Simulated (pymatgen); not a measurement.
# SrCo₂As₂: X-ray and neutron lines compared

SrCo₂As₂ in the tetragonal space group I4/mmm, with a = 3.982 Å and c = 11.449 Å (computed by DFT). Both patterns were computed from this one structure by kinematic theory, for Cu Kα radiation (1.5418 Å) and neutrons of 2.41 Å (nuclear scattering alone). The axis d doesn’t depend on the wavelength, so lines of the same planes stand at the same place.

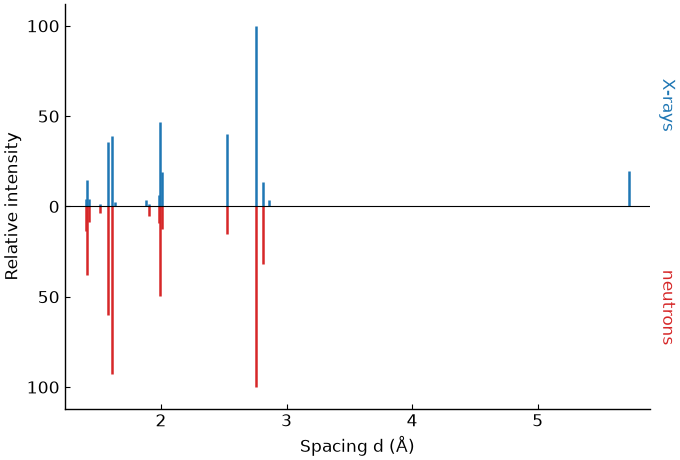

(103), at d = 2.755 Å, is the strongest line with both in the range shown. (213) goes from 39 % with X-rays to 93 % with neutrons. X-rays scatter from electrons, so Sr with 38 of them outweighs Co with 27, and the atoms' scattering falls off towards small d. Neutrons scatter from nuclei, without such a fall-off, and with scattering lengths that have nothing to do with the number of electrons: 7.0 fm for Sr, 6.6 fm for As and 2.5 fm for Co. Both patterns are scaled to their strongest line in the range shown, and some weak lines are left out.

What the underlying runs cost (pymatgen, SrCo2As2), all on 1 thread of Arm Neoverse V1, shared host:

| run | wall time |
| --- | --- |
| X-ray powder pattern | 1.4 s |
| neutron powder pattern | 1.6 s |
